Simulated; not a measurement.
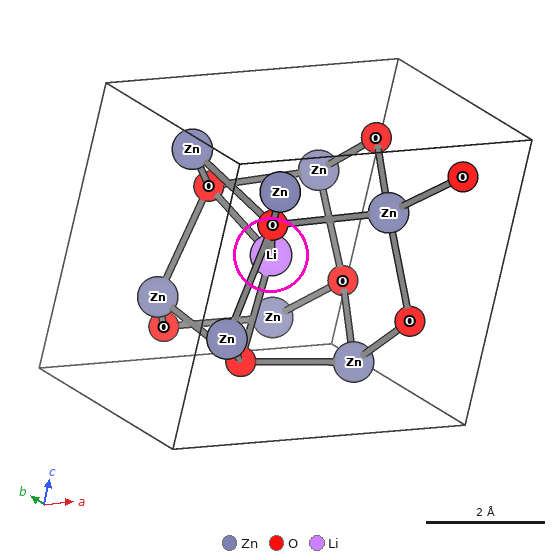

Structure drawing (ball-and-stick), viewed slightly off an axis. Lines trace the edges of the supercell. The host is ZnO, in a cell of 16 sites, and the cell is neutral. A ring marks the defect's site.

Question: What kind of defect was put in?

Answer: An interstitial lithium atom. It is bonded to three O in a trigonal pyramidal arrangement at about 1.9 Å.

Calculation details: DFT PBE, scalar-relativistic, plane waves, PAW; plane waves up to 420 eV, a 1×1×1 grid in reciprocal space, Gaussian smearing of 0.01 eV, collinear spins.

Question: Is there a net moment in the defective cell?

Answer: Yes, 1.0 μB in the cell.

The atoms were relaxed in the host's cell with DFT PBE, scalar-relativistic, plane waves, PAW.

Run time: the PBE relaxation behind this (17 atoms in its input) needed 9.1 s of wall time on 4 threads of Arm Neoverse V1, with a peak memory of 0.44 GiB. The machine was shared, so the time is rough. The program was a development build.
